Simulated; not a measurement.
# Geometry relaxation, with input and output: EuAg2 (part 1 of 2)

EuAg2 (6 atoms in the cell), computed with DFT PBE, scalar-relativistic, plane waves, PAW, spin-polarised.

The structure derives from an entry of the Crystallography Open Database. Figures and captions count atoms from 1; the log counts them from 0 in places.

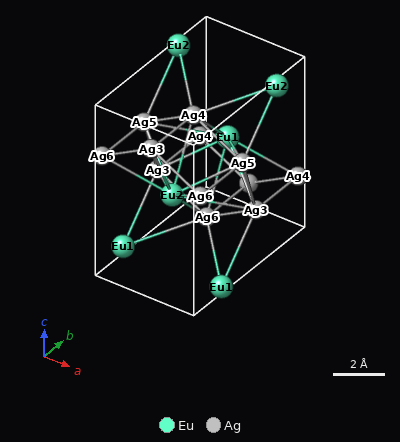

*The structure as given in the input (ball-and-stick view of the cell 2 times as large as that of the calculation, set on its symmetry axes, seen at an oblique angle; atoms are numbered from 1 in the order of the input). An atom can appear more than once, as a periodic image.*

Input file:
```yaml
crystal:
  lattice:
    - [-2.38439555, 3.75643885, 4.09556181]
    - [2.38439555, -3.75643885, 4.09556181]
    - [2.38439555, 3.75643885, -4.09556181]
  atoms:
    - { symbol: Eu, position: [0.29, 0.04, 0.25], spin: 7.48 }
    - { symbol: Eu, position: [0.71, 0.96, 0.75], spin: 7.48 }
    - { symbol: Ag, position: [0.89, 0.33, 0.56] }
    - { symbol: Ag, position: [0.27, 0.33, 0.94] }
    - { symbol: Ag, position: [0.11, 0.67, 0.44] }
    - { symbol: Ag, position: [0.73, 0.67, 0.06] }
basis:
  ecutwfc: 420
kpoints:
  mp_grid: { grid: [8, 8, 8] }
hamiltonian:
  xc: pbe
scf:
  occupations: { method: gaussian, width: 0.05 }
  lower_state_search: "off"
output:
  forces: true
  stress: true
  eigenvalues: true
  populations: true
  hubbard: { sites: [{ species: Eu, l: f }] }
  write_density: true
  write_potential: true
  elf: true
  volumetric_format: npy
magnetization:
  spin_polarized: true
relax:
  adjacent_minimum: "off"
  f_tol: 0.005
  max_steps: 80
  cell: { stress_tol: 0.05 }
```

Machine: 8 threads of Arm Neoverse V1, 24 GiB of memory available, shared host.

Launched with:
```bash
dft run input.yaml --threads 8 --pin off --max-ram 14336MiB --backend cpu --events-out ev --progress --plain --runs-dir out
```

Log:
```
Eu: projections on atomic orbitals take those of the free atom [Kr 4d10] 4f7 5s2 5p6 5d0 6s2, of charge +0.00 (hamiltonian.pseudopotentials.projection_atoms); the dataset's partial waves leave at most 1.0e-3 of an orbital's norm unspanned inside its sphere
Engine: dft, aarch64-unknown-linux-gnu
Pseudopotentials: kind: paw
Pseudopotential: Eu, paw, valence charge 17, recommended cutoff 420 eV (normal), Eu.paw
Pseudopotential: Ag, paw, valence charge 19, recommended cutoff 420 eV (normal), Ag.paw
Functional definition: PBE
  parameter kappa = 0.804
  parameter beta = 0.06672455060314922
  exchange = pbe_x(kappa = kappa, mu = beta*pi^2/3)
  correlation = pbe_c(beta = beta)
Crystal: 6 atoms, lattice volume = 146.733 Å³
Basis set: ecut = 420 eV, 2855 PW (Γ), exchange–correlation on 90×90×90 points (8 copies of the dense FFT grid, shifted against one another)
Bands: 75, of which v1, the nominal top of the filled ones, is band 55 counted from 1 (54 counted from 0)
Symmetry: 8 space group operations
Space group: Imma (ITA 74), of the structure as read, at distance tolerance 5.3e-5 Å
Magnetic group: BNS 74.554 (UNI 652), of the structure as read, at distance tolerance 5.3e-5 Å
k-points: 95 of 512
Non-local potential: Eu, projectors of the file, l = 0: 3, l = 1: 2, l = 2: 2, l = 3: 3
Non-local potential: Ag, projectors of the file, l = 0: 3, l = 1: 2, l = 2: 2, l = 3: 1
PAW form: soft (Blöchl's): semilocal exchange-correlation on the pseudo side does not see the compensation charge
PAW one-centre angular grid: Eu, 590 points (default); XC on 64 Gauss nodes
PAW one-centre angular grid: Ag, 590 points (default); XC on 64 Gauss nodes
Initial density: superposition of atomic densities (chi_scale 0.1, normalization cell)
Starting moments: Σ|m| = 14.96 μB on 2 of 6 sites
Initial wavefunctions: pseudopotential atomic-orbital guess
Functional: x = pbe(κ = 0.804, μ = 0.2195149727645171), c = pbe(β = 0.06672455060314922)
SCF iter   1: F=—  HF=-47895.412631 eV  |F-HF|=—  |Δ(HF+E_count)|=         —  Δρ=2.34e-1 (↑2.34e-1 ↓1.71e-1)  dr2=1.80e1  dr2_m=5.34e1  M=15.237 μB ∫|m|=15.604 μB  β_m=1.00  ethr=3.10e-3  ⟨swp⟩=5.7  Hψ=43331  notcnv=0  defer=45
preconditioner: auto → Kerker (q_TF=auto, 2.600 Å⁻¹)  [metal: Δε(μ)=0.006 eV  Ē_g=8.206 eV  σ=0.050 eV  W_gap=0.06  n_scr=40 (ndim 8)  ℏωp=26.4 eV  f_vac=0.000  D(μ)=4.05/eV (n_scr^D=24)]
spin=Collinear: Kerker preconditioning applied to the charge; magnetization (m = ρ↑ − ρ↓) channel mixes plain (no charge-response kernel on spin).
SCF iter   2: F=—  HF=-47882.484766 eV  |F-HF|=—  |Δ(HF+E_count)|=    1.29e1  Δρ=4.38e-2 (↑4.38e-2 ↓2.41e-2)  dr2=3.25e0  dr2_m=1.14e0  M=14.574 μB ∫|m|=14.775 μB  β_m=1.00  ethr=3.10e-3  ⟨swp⟩=3.4  Hψ=32525  notcnv=0  defer=1170
SCF iter   3: F=—  HF=-47886.689671 eV  |F-HF|=—  |Δ(HF+E_count)|=    4.20e0  Δρ=7.84e-3 (↑7.84e-3 ↓6.77e-3)  dr2=2.19e-1  dr2_m=1.18e-2  M=14.249 μB ∫|m|=14.348 μB  β_m=0.30  ethr=2.96e-3  ⟨swp⟩=3.6  Hψ=30493  notcnv=0  defer=1255
SCF iter   4: F=—  HF=-47892.033311 eV  |F-HF|=—  |Δ(HF+E_count)|=    5.34e0  Δρ=1.36e-2 (↑1.36e-2 ↓5.74e-3)  dr2=4.50e-1  dr2_m=3.73e-2  M=14.290 μB ∫|m|=14.390 μB  β_m=1.00  ethr=1.99e-4  ⟨swp⟩=3.3  Hψ=28063  notcnv=0  defer=1272
SCF iter   5: F=—  HF=-47894.947016 eV  |F-HF|=—  |Δ(HF+E_count)|=    2.91e0  Δρ=1.11e-2 (↑1.11e-2 ↓4.96e-3)  dr2=3.24e-1  dr2_m=1.95e-2  M=14.211 μB ∫|m|=14.289 μB  β_m=1.00  ethr=1.99e-4  ⟨swp⟩=2.8  Hψ=25828  notcnv=0  defer=1267
SCF iter   6: F=—  HF=-47896.415077 eV  |F-HF|=—  |Δ(HF+E_count)|=    1.47e0  Δρ=8.75e-2 (↑8.75e-2 ↓4.02e-3)  dr2=1.06e1  dr2_m=2.63e0  M=13.024 μB ∫|m|=13.041 μB  β_m=0.30  ethr=1.99e-4  ⟨swp⟩=4.9  Hψ=35859  notcnv=0  defer=1452
SCF iter   7: F=—  HF=-47896.512838 eV  |F-HF|=—  |Δ(HF+E_count)|=   9.78e-2  Δρ=1.97e-2 (↑1.97e-2 ↓7.36e-3)  dr2=2.24e-1  dr2_m=2.42e-1  M=14.179 μB ∫|m|=14.251 μB  β_m=1.00  ethr=1.99e-4  ⟨swp⟩=4.2  Hψ=36313  notcnv=0  defer=1233
SCF iter   8: F=—  HF=-47896.852240 eV  |F-HF|=—  |Δ(HF+E_count)|=   3.39e-1  Δρ=6.07e-2 (↑6.07e-2 ↓2.35e-3)  dr2=5.22e0  dr2_m=1.23e0  M=13.424 μB ∫|m|=13.437 μB  β_m=0.30  ethr=1.99e-4  ⟨swp⟩=4.4  Hψ=37131  notcnv=0  defer=1425
SCF iter   9: F=—  HF=-47896.781384 eV  |F-HF|=—  |Δ(HF+E_count)|=   7.09e-2  Δρ=1.00e-2 (↑1.00e-2 ↓5.66e-3)  dr2=2.43e-2  dr2_m=8.26e-2  M=14.114 μB ∫|m|=14.175 μB  β_m=1.00  ethr=1.99e-4  ⟨swp⟩=4.6  Hψ=30888  notcnv=0  defer=1365
SCF iter  10: F=—  HF=-47896.830305 eV  |F-HF|=—  |Δ(HF+E_count)|=   4.89e-2  Δρ=1.53e-3 (↑1.53e-3 ↓3.04e-4)  dr2=3.09e-3  dr2_m=7.14e-4  M=14.096 μB ∫|m|=14.154 μB  β_m=1.00  ethr=2.21e-5  ⟨swp⟩=2.7  Hψ=19548  notcnv=0  defer=1305
SCF iter  11: F=—  HF=-47896.922302 eV  |F-HF|=—  |Δ(HF+E_count)|=   9.20e-2  Δρ=1.19e-3 (↑1.19e-3 ↓3.12e-4)  dr2=2.89e-3  dr2_m=3.24e-4  M=14.100 μB ∫|m|=14.159 μB  β_m=1.00  ethr=2.81e-6  ⟨swp⟩=2.5  Hψ=22117  notcnv=0  defer=1305
SCF iter  12: F=—  HF=-47896.971556 eV  |F-HF|=—  |Δ(HF+E_count)|=   4.93e-2  Δρ=1.24e-3 (↑1.24e-3 ↓2.93e-4)  dr2=3.18e-3  dr2_m=3.64e-4  M=14.101 μB ∫|m|=14.159 μB  β_m=1.00  ethr=2.63e-6  ⟨swp⟩=2.3  Hψ=19817  notcnv=0  defer=1305
SCF iter  13: F=—  HF=-47896.995165 eV  |F-HF|=—  |Δ(HF+E_count)|=   2.36e-2  Δρ=2.11e-4 (↑1.65e-4 ↓2.11e-4)  dr2=1.37e-4  dr2_m=2.00e-5  M=14.091 μB ∫|m|=14.148 μB  β_m=0.30  ethr=2.63e-6  ⟨swp⟩=2.5  Hψ=21436  notcnv=0  defer=1305
Mixer restart at iter 13: flushing history
spin-set hold released at iteration 13 (site moments contracting): the magnetisation degrees of freedom join the quasi-Newton model from the next iteration; the mixer history was flushed
SCF iter  14: F=—  HF=-47897.006194 eV  |F-HF|=—  |Δ(HF+E_count)|=   1.10e-2  Δρ=2.34e-4 (↑1.79e-4 ↓2.34e-4)  dr2=3.21e-5  dr2_m=5.27e-5  M=14.090 μB ∫|m|=14.146 μB  β_m=0.62  ethr=1.24e-7  ⟨swp⟩=2.3  Hψ=22348  notcnv=0  defer=1305
SCF iter  15: F=—  HF=-47897.017436 eV  |F-HF|=—  |Δ(HF+E_count)|=   1.12e-2  Δρ=6.19e-4 (↑6.19e-4 ↓1.40e-4)  dr2=7.87e-4  dr2_m=8.74e-5  M=14.094 μB ∫|m|=14.151 μB  β_m=0.48  ethr=2.92e-8  ⟨swp⟩=3.1  Hψ=29273  notcnv=0  defer=1306
SCF iter  16: F=—  HF=-47897.017384 eV  |F-HF|=—  |Δ(HF+E_count)|=   5.20e-5  Δρ=3.95e-4 (↑3.95e-4 ↓1.32e-4)  dr2=8.26e-5  dr2_m=9.25e-5  M=14.087 μB ∫|m|=14.142 μB  β_m=0.72  ethr=2.92e-8  ⟨swp⟩=2.2  Hψ=22430  notcnv=0  defer=1308
SCF iter  17: F=—  HF=-47897.017396 eV  |F-HF|=—  |Δ(HF+E_count)|=   1.16e-5  Δρ=2.92e-4 (↑2.92e-4 ↓4.42e-5)  dr2=7.84e-5  dr2_m=3.75e-5  M=14.087 μB ∫|m|=14.142 μB  β_m=0.86  ethr=2.92e-8  ⟨swp⟩=1.5  Hψ=13963  notcnv=0  defer=1307
SCF iter  18: F=—  HF=-47897.017390 eV  |F-HF|=—  |Δ(HF+E_count)|=   6.15e-6  Δρ=5.32e-5 (↑5.32e-5 ↓3.41e-6)  dr2=3.45e-6  dr2_m=9.97e-7  M=14.088 μB ∫|m|=14.144 μB  β_m=0.82  ethr=2.92e-8  ⟨swp⟩=2.0  Hψ=14990  notcnv=0  defer=1306
iter 19 did not close the SCF: its close was put off until two iterations running show no level that it waits for move by more than its bar (scf_convergence_deferred on its scf_iter line)
SCF iter  19: F=-47897.017389 eV  HF=-47897.017389 eV  |F-HF|=5.48e-8  |Δ(HF+E_count)|=   3.60e-7  Δρ=6.42e-6 (↑6.42e-6 ↓1.25e-6)  dr2=7.75e-8  dr2_m=1.30e-8  M=14.089 μB ∫|m|=14.144 μB  β_m=0.91  ethr=9.09e-11  ⟨swp⟩=16.1  Hψ=114398  notcnv=0
iter 20 did not close the SCF: its close was put off until two iterations running show no level that it waits for move by more than its bar (scf_convergence_deferred on its scf_iter line)
SCF iter  20: F=-47897.017389 eV  HF=-47897.017389 eV  |F-HF|=4.14e-8  |Δ(HF+E_count)|=   3.20e-9  Δρ=4.38e-6 (↑4.38e-6 ↓6.68e-7)  dr2=3.87e-8  dr2_m=5.81e-9  M=14.089 μB ∫|m|=14.144 μB  β_m=0.84  ethr=7.04e-11  ⟨swp⟩=6.9  Hψ=76639  notcnv=0
SCF iter  21: F=-47897.017389 eV  HF=-47897.017389 eV  |F-HF|=2.62e-10  |Δ(HF+E_count)|=   3.14e-9  Δρ=7.78e-7 (↑7.78e-7 ↓2.55e-7)  dr2=8.85e-10  dr2_m=1.85e-10  M=14.089 μB ∫|m|=14.144 μB  ethr=3.52e-11  ⟨swp⟩=6.9  Hψ=78475  notcnv=0
SCF 1 converged in 21 iterations: F = -47897.017389 eV  dr2 = 8.85e-10
  greatest PAW one-centre occupation: 1.001 electrons in one spin orbital (limit 2), on the Ag atom at site 5 (counted from 0), in its partial waves of l = 0
relax step   1: F+E_penalty+E_count = -47897.01738920 eV  Δ(F+E_penalty+E_count) = +0.000e0 eV  max|allowed force component| = 4.234e-1 eV/Å  Δτ_max = 0.0000 Å  P = +1.428 GPa  Ω = 146.733 Å³  (21 SCF iters, dr2 threshold 1.00e-7 eV, accepted)
Crystal: 6 atoms, lattice volume = 149.430 Å³
Basis set: ecut = 420 eV, 2933 PW (Γ), exchange–correlation on 90×90×90 points (8 copies of the dense FFT grid, shifted against one another)
Initial density: handed on by an earlier stage of this run
Starting moments: Σ|m| = 14.96 μB on 2 of 6 sites; this step starts from the density that it was given
Initial wavefunctions: those handed on with the density
iter 1 solved again at ethr=7.27e-5 eV; its pass at ethr=3.10e-3 eV (dr2=7.99e-2 eV) is discarded
SCF iter   1: F=—  HF=-47896.895317 eV  |F-HF|=—  |Δ(HF+E_count)|=         —  Δρ=2.04e-2 (↑2.04e-2 ↓1.58e-2)  dr2=7.82e-2  dr2_m=4.40e-1  M=14.064 μB ∫|m|=14.114 μB  β_m=0.30  ethr=7.27e-5  ⟨swp⟩=2.1  Hψ=64786  notcnv=0
preconditioner: auto → Kerker (q_TF=auto, 2.592 Å⁻¹)  [metal: Δε(μ)=0.004 eV  Ē_g=9.624 eV  σ=0.050 eV  W_gap=0.05  n_scr=40 (ndim 8)  ℏωp=26.1 eV  f_vac=0.000  D(μ)=2.52/eV (n_scr^D=16)]
spin=Collinear: Kerker preconditioning applied to the charge; magnetization (m = ρ↑ − ρ↓) channel mixes plain (no charge-response kernel on spin).
SCF iter   2: F=—  HF=-47896.999785 eV  |F-HF|=—  |Δ(HF+E_count)|=   1.04e-1  Δρ=1.43e-2 (↑1.43e-2 ↓1.15e-2)  dr2=3.66e-2  dr2_m=2.23e-1  M=14.089 μB ∫|m|=14.145 μB  β_m=0.63  ethr=7.11e-5  ⟨swp⟩=2.0  Hψ=25460  notcnv=0
SCF iter   3: F=—  HF=-47897.182603 eV  |F-HF|=—  |Δ(HF+E_count)|=   1.83e-1  Δρ=2.51e-2 (↑2.51e-2 ↓2.03e-3)  dr2=8.73e-1  dr2_m=2.23e-1  M=13.910 μB ∫|m|=13.930 μB  β_m=0.40  ethr=3.32e-5  ⟨swp⟩=3.1  Hψ=28280  notcnv=0  recentre
SCF iter   4: F=—  HF=-47897.118527 eV  |F-HF|=—  |Δ(HF+E_count)|=   6.41e-2  Δρ=1.90e-3 (↑1.90e-3 ↓8.90e-4)  dr2=7.98e-3  dr2_m=1.30e-3  M=14.102 μB ∫|m|=14.159 μB  β_m=0.58  ethr=3.32e-5  ⟨swp⟩=2.7  Hψ=28106  notcnv=0  defer=566
SCF iter   5: F=—  HF=-47897.118285 eV  |F-HF|=—  |Δ(HF+E_count)|=   2.42e-4  Δρ=3.89e-4 (↑3.89e-4 ↓2.86e-4)  dr2=1.27e-3  dr2_m=3.25e-5  M=14.093 μB ∫|m|=14.149 μB  β_m=0.79  ethr=7.26e-6  ⟨swp⟩=2.1  Hψ=21158  notcnv=0  defer=575
SCF iter   6: F=—  HF=-47897.118154 eV  |F-HF|=—  |Δ(HF+E_count)|=   1.31e-4  Δρ=1.66e-4 (↑1.66e-4 ↓1.13e-4)  dr2=2.52e-4  dr2_m=8.65e-6  M=14.090 μB ∫|m|=14.147 μB  β_m=0.90  ethr=1.15e-6  ⟨swp⟩=2.0  Hψ=18054  notcnv=0  defer=575
SCF iter   7: F=—  HF=-47897.118092 eV  |F-HF|=—  |Δ(HF+E_count)|=   6.13e-5  Δρ=2.41e-4 (↑2.41e-4 ↓5.66e-5)  dr2=1.15e-4  dr2_m=1.67e-5  M=14.089 μB ∫|m|=14.145 μB  β_m=0.87  ethr=2.29e-7  ⟨swp⟩=2.3  Hψ=20925  notcnv=0  defer=575
SCF iter   8: F=—  HF=-47897.118081 eV  |F-HF|=—  |Δ(HF+E_count)|=   1.15e-5  Δρ=5.73e-5 (↑5.73e-5 ↓2.38e-5)  dr2=8.32e-6  dr2_m=7.65e-7  M=14.090 μB ∫|m|=14.147 μB  β_m=0.77  ethr=1.04e-7  ⟨swp⟩=2.3  Hψ=21316  notcnv=0  defer=575
SCF iter   9: F=-47897.118080 eV  HF=-47897.118080 eV  |F-HF|=9.26e-8  |Δ(HF+E_count)|=   1.10e-6  Δρ=1.67e-5 (↑1.67e-5 ↓6.73e-6)  dr2=4.58e-7  dr2_m=1.06e-7  M=14.091 μB ∫|m|=14.147 μB  ethr=5.45e-10  ⟨swp⟩=11.7  Hψ=112463  notcnv=0
SCF 2 converged in 9 iterations: F = -47897.118080 eV  dr2 = 4.58e-7
[... from here on the iterations of each SCF are left out, up to the last one ...]
relax step   2: F+E_penalty+E_count = -47897.11807970 eV  Δ(F+E_penalty+E_count) = -1.007e-1 eV  max|allowed force component| = 9.161e-2 eV/Å  Δτ_max = 0.0922 Å  P = -0.113 GPa  Ω = 149.430 Å³  energy of the carried Pulay correction = -1.213e-3 eV  (9 SCF iters, dr2 threshold 6.00e-7 eV, accepted)
Crystal: 6 atoms, lattice volume = 149.328 Å³
Basis set: ecut = 420 eV, 2921 PW (Γ), exchange–correlation on 90×90×90 points (8 copies of the dense FFT grid, shifted against one another)
preconditioner: auto → Kerker (q_TF=auto, 2.593 Å⁻¹)  [metal: Δε(μ)=0.017 eV  Ē_g=9.608 eV  σ=0.050 eV  W_gap=0.18  n_scr=40 (ndim 8)  ℏωp=26.1 eV  f_vac=0.000  D(μ)=2.62/eV (n_scr^D=16)]
spin=Collinear: Kerker preconditioning applied to the charge; magnetization (m = ρ↑ − ρ↓) channel mixes plain (no charge-response kernel on spin).
SCF 3 converged in 7 iterations: F = -47897.124754 eV  dr2 = 3.28e-7
relax step   3: F+E_penalty+E_count = -47897.12475443 eV  Δ(F+E_penalty+E_count) = -6.675e-3 eV  max|allowed force component| = 1.156e-2 eV/Å  Δτ_max = 0.0159 Å  P = -0.098 GPa  Ω = 149.328 Å³  energy of the carried Pulay correction = -1.168e-3 eV  (7 SCF iters, dr2 threshold 6.00e-7 eV, accepted)
Crystal: 6 atoms, lattice volume = 148.922 Å³
Basis set: ecut = 420 eV, 2893 PW (Γ), exchange–correlation on 90×90×90 points (8 copies of the dense FFT grid, shifted against one another)
preconditioner: auto → Kerker (q_TF=auto, 2.594 Å⁻¹)  [metal: Δε(μ)=0.005 eV  Ē_g=9.611 eV  σ=0.050 eV  W_gap=0.05  n_scr=40 (ndim 8)  ℏωp=26.2 eV  f_vac=0.000  D(μ)=2.65/eV (n_scr^D=16)]
spin=Collinear: Kerker preconditioning applied to the charge; magnetization (m = ρ↑ − ρ↓) channel mixes plain (no charge-response kernel on spin).
SCF 4 converged in 8 iterations: F = -47897.126205 eV  dr2 = 1.83e-8
relax step   4: F+E_penalty+E_count = -47897.12620476 eV  Δ(F+E_penalty+E_count) = -1.450e-3 eV  max|allowed force component| = 1.288e-2 eV/Å  Δτ_max = 0.0054 Å  P = +0.021 GPa  Ω = 148.922 Å³  energy of the carried Pulay correction = -9.876e-4 eV  (8 SCF iters, dr2 threshold 1.79e-7 eV, accepted)
Crystal: 6 atoms, lattice volume = 148.997 Å³
preconditioner: auto → Kerker (q_TF=auto, 2.594 Å⁻¹)  [metal: Δε(μ)=0.002 eV  Ē_g=9.616 eV  σ=0.050 eV  W_gap=0.02  n_scr=40 (ndim 8)  ℏωp=26.2 eV  f_vac=0.000  D(μ)=2.68/eV (n_scr^D=16)]
spin=Collinear: Kerker preconditioning applied to the charge; magnetization (m = ρ↑ − ρ↓) channel mixes plain (no charge-response kernel on spin).
SCF 5 converged in 9 iterations: F = -47897.126581 eV  dr2 = 5.86e-9
relax step   5: F+E_penalty+E_count = -47897.12658121 eV  Δ(F+E_penalty+E_count) = -3.764e-4 eV  max|allowed force component| = 1.670e-3 eV/Å  Δτ_max = 0.0058 Å  P = -0.012 GPa  Ω = 148.997 Å³  energy of the carried Pulay correction = -1.021e-3 eV  (9 SCF iters, dr2 threshold 2.31e-8 eV, accepted)
Initial wavefunctions: pseudopotential atomic-orbital guess (no wavefunctions were taken with the density)
iter 1 solved again at ethr=3.19e-8 eV; its pass at ethr=3.10e-3 eV (dr2=3.51e-5 eV) is discarded
SCF iter   1: F=—  HF=-47897.127618 eV  |F-HF|=—  |Δ(HF+E_count)|=         —  Δρ=2.53e-5 (↑2.53e-5 ↓2.41e-5)  dr2=6.24e-7  dr2_m=1.94e-7  M=14.081 μB ∫|m|=14.138 μB  β_m=0.30  ethr=3.19e-8  ⟨swp⟩=4.0  Hψ=94721  notcnv=0
preconditioner: auto → Kerker (q_TF=auto, 2.594 Å⁻¹)  [metal: Δε(μ)=0.004 eV  Ē_g=9.616 eV  σ=0.050 eV  W_gap=0.05  n_scr=40 (ndim 8)  ℏωp=26.2 eV  f_vac=0.000  D(μ)=2.69/eV (n_scr^D=16)]
spin=Collinear: Kerker preconditioning applied to the charge; magnetization (m = ρ↑ − ρ↓) channel mixes plain (no charge-response kernel on spin).
SCF iter   2: F=—  HF=-47897.127574 eV  |F-HF|=—  |Δ(HF+E_count)|=   4.41e-5  Δρ=2.59e-5 (↑2.59e-5 ↓1.69e-5)  dr2=8.09e-7  dr2_m=2.25e-7  M=14.081 μB ∫|m|=14.138 μB  β_m=0.65  ethr=5.67e-10  ⟨swp⟩=2.0  Hψ=21127  notcnv=0
SCF iter   3: F=—  HF=-47897.127575 eV  |F-HF|=—  |Δ(HF+E_count)|=   1.20e-6  Δρ=1.06e-5 (↑1.06e-5 ↓6.65e-6)  dr2=1.15e-7  dr2_m=4.26e-8  M=14.081 μB ∫|m|=14.138 μB  β_m=0.65  ethr=5.67e-10  ⟨swp⟩=2.4  Hψ=22330  notcnv=0
SCF iter   4: F=—  HF=-47897.127575 eV  |F-HF|=—  |Δ(HF+E_count)|=   1.20e-7  Δρ=2.16e-6 (↑2.16e-6 ↓1.61e-6)  dr2=2.53e-8  dr2_m=4.03e-10  M=14.081 μB ∫|m|=14.138 μB  β_m=0.61  ethr=1.05e-10  ⟨swp⟩=2.0  Hψ=21632  notcnv=0
SCF iter   5: F=—  HF=-47897.127575 eV  |F-HF|=—  |Δ(HF+E_count)|=   1.67e-9  Δρ=3.39e-6 (↑3.39e-6 ↓7.31e-7)  dr2=9.12e-9  dr2_m=4.85e-9  M=14.081 μB ∫|m|=14.138 μB  β_m=0.81  ethr=2.30e-11  ⟨swp⟩=2.0  Hψ=18666  notcnv=0
SCF iter   6: F=—  HF=-47897.127575 eV  |F-HF|=—  |Δ(HF+E_count)|=   1.78e-9  Δρ=1.73e-6 (↑1.73e-6 ↓3.01e-7)  dr2=2.71e-9  dr2_m=1.24e-9  M=14.081 μB ∫|m|=14.138 μB  β_m=0.82  ethr=8.29e-12  ⟨swp⟩=1.5  Hψ=15587  notcnv=0
SCF iter   7: F=-47897.127575 eV  HF=-47897.127575 eV  |F-HF|=7.28e-12  |Δ(HF+E_count)|=  1.75e-10  Δρ=2.01e-7 (↑2.01e-7 ↓7.94e-8)  dr2=5.25e-11  dr2_m=1.92e-11  M=14.081 μB ∫|m|=14.138 μB  ethr=1.00e-12  ⟨swp⟩=6.1  Hψ=71317  notcnv=0
SCF 6 converged in 7 iterations: F = -47897.127575 eV  dr2 = 5.25e-11
relax step   6: F+E_penalty+E_count = -47897.12757535 eV  Δ(F+E_penalty+E_count) = -9.941e-4 eV  max|allowed force component| = 1.651e-3 eV/Å  Δτ_max = 0.0000 Å  P = -0.015 GPa  Ω = 148.997 Å³  stress off target by 2.14e-2 GPa  SCF on the basis re-selected at this cell (its energy is not comparable with the rows above)  (7 SCF iters)
```

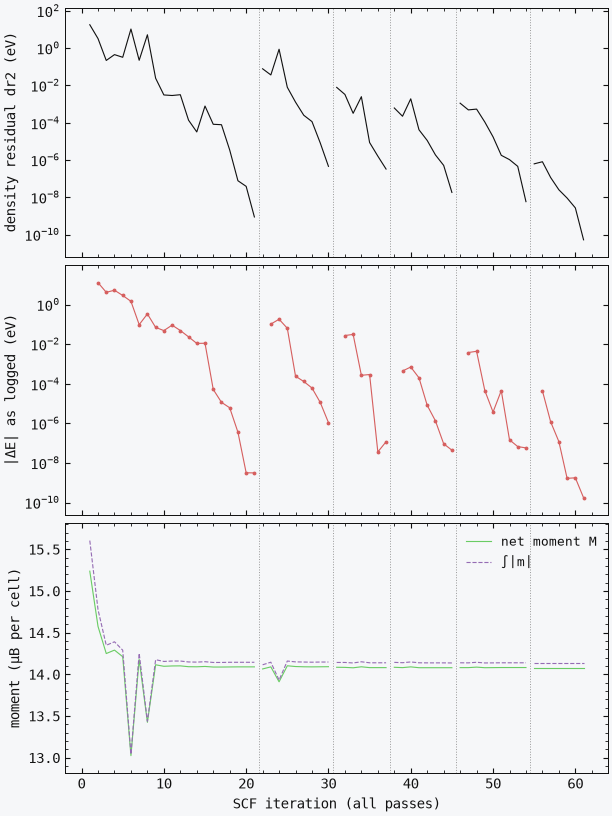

*Convergence of the self-consistent field: density residual dr2, size of the energy change and magnetic moment against the SCF iteration. The dotted lines part the SCF passes of the relaxation: geometry steps, rejected trials and re-solves on a re-selected basis.*

The 6 passes take 7 to 21 iterations each, 61 in all. The net moment goes from 15.2 to 14.1 μB per cell.

Cost: the PBE cell relaxation behind this (6 atoms in its input) took 2.5 min on 8 threads of Arm Neoverse V1. The machine was shared with other jobs. The program was a development build.
